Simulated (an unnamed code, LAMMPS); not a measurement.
# Settings and their price: Li+ FSI- in diglyme and fluoroethylene carbonate at 350 K (132 atoms)

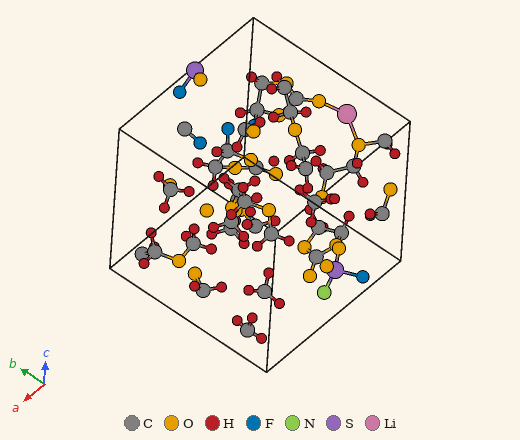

The cell (carbon grey, oxygen orange, hydrogen red, fluorine blue, nitrogen green, sulfur purple, lithium pink). Bonds to atoms that aren't drawn are left out. Some periodic images of atoms are drawn too.

Density of this cell: 1.17 g/cm³. The cell holds 132 atoms: 33 C, 25 O, 65 H, 5 F, 1 N, 2 S and 1 Li. Its edges and angles: a = 11.383 Å, b = 11.383 Å, c = 11.383 Å, α = 90.0°, β = 90.0°, γ = 90.0°. 4 diglyme, 3 fluoroethylene carbonate, 1 Li+, 1 FSI- placed at random, at 1.17 g/cm³; overlaps pushed apart, then 10 ps at 550 K with Joung-Cheatham ions (J. Phys. Chem. B 112, 9020 (2008)); MMFF94 bonds, angles, torsions, charges and radii (Halgren, J. Comput. Chem. 17, 490 (1996)) in harmonic and 12-6 forms; charges of ions scaled by 0.8. Snapshot after 30 ps at 350 K and fixed volume.

Geometry: as built.

Reference run: Kohn-Sham DFT, PBE+D4, PAW (set soft_2), plane waves (unnamed code), cutoff 420 eV, Γ point, fixed occupations.

```
r.m.s. force component                           : 1.064 eV/Å
pressure                                         : 2.249 GPa
gap (highest filled to lowest empty level) : 2.913 eV
SCF cycles                                       : 11
time                                             : 22 s on 4 threads of Arm Neoverse V2, shared host
```

**Question.** The same geometry is run again with each of these changes. How far do the results move, and how long does each run take?
- cutoff 350 eV
- support functions low
- cutoff 200 eV
- functional r2SCAN+D4 (500 eV)

Each row is set against the plane-wave reference (Kohn-Sham DFT, PBE+D4, PAW (set soft_2), plane waves; r.m.s. force component 1.06 eV/Å). Energies are set beside the reference only for runs with its functional, potentials and electron count. The program adds a Pulay correction for the finite basis to its stress, so pressure follows the cutoff otherwise than in a code without one. Times are for 4 threads of Arm Neoverse V2, shared host. The reference's time includes grids, which some other runs skip.

```csv
run,"Δ force, r.m.s. (meV/Å)",share of r.m.s. force (%),Δ energy (meV/atom),Δ pressure (GPa),Δ gap (eV),cycles,time,host memory (GiB)
reference,-,-,-,-,-,11,22 s,1.8
cutoff 350 eV,25.2,2.37,31.7,0.146,0,11,16 s,1.4
support functions low,5.80,0.544,-4.71,-0.0271,0.0021,14,2.8 min,3.6
cutoff 200 eV,743,69.8,2246,2.81,0.0262,11,9.7 s,0.81
functional r2SCAN+D4 (500 eV),189,17.8,-,-1.96,0.506,11,56 s,4.2
```

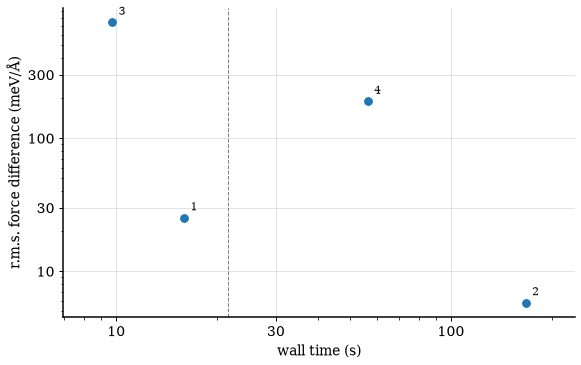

Force difference from the reference against wall time; the dashed line marks the reference's time. Points: 1 cutoff 350 eV; 2 support functions low; 3 cutoff 200 eV; 4 functional r2SCAN+D4 (500 eV).

The change to functional r2SCAN+D4 (500 eV) moves the forces by 189 meV/Å r.m.s. (18 %). Among numerical settings the force difference runs from 5.8 meV/Å (support functions low) to 743 meV/Å (cutoff 200 eV). At 132 atoms the run with support functions low takes roughly 7.8 times the time of plane waves (whose run also made extra analyses, so the like-for-like ratio is larger), in 14 SCF cycles against 11. Differences between support functions and plane waves include what basis error the plane-wave run still has. 

[Logs are printed without paths, hosts, clocks, repeated set-up lines and the standing remarks that a program may print on its own settings, such as how far it seeks lower states.]

[Hosts, paths, dates, database ids (printed as entryN), source tags and the programs' standing remarks are cut or masked in the printed files.]

[The MMFF94 radii named for the starting cell were scaled by 0.96; in molecules described by MMFF94, hydrogen bound to N, O or S took a small fixed 12-6 site in their place.]
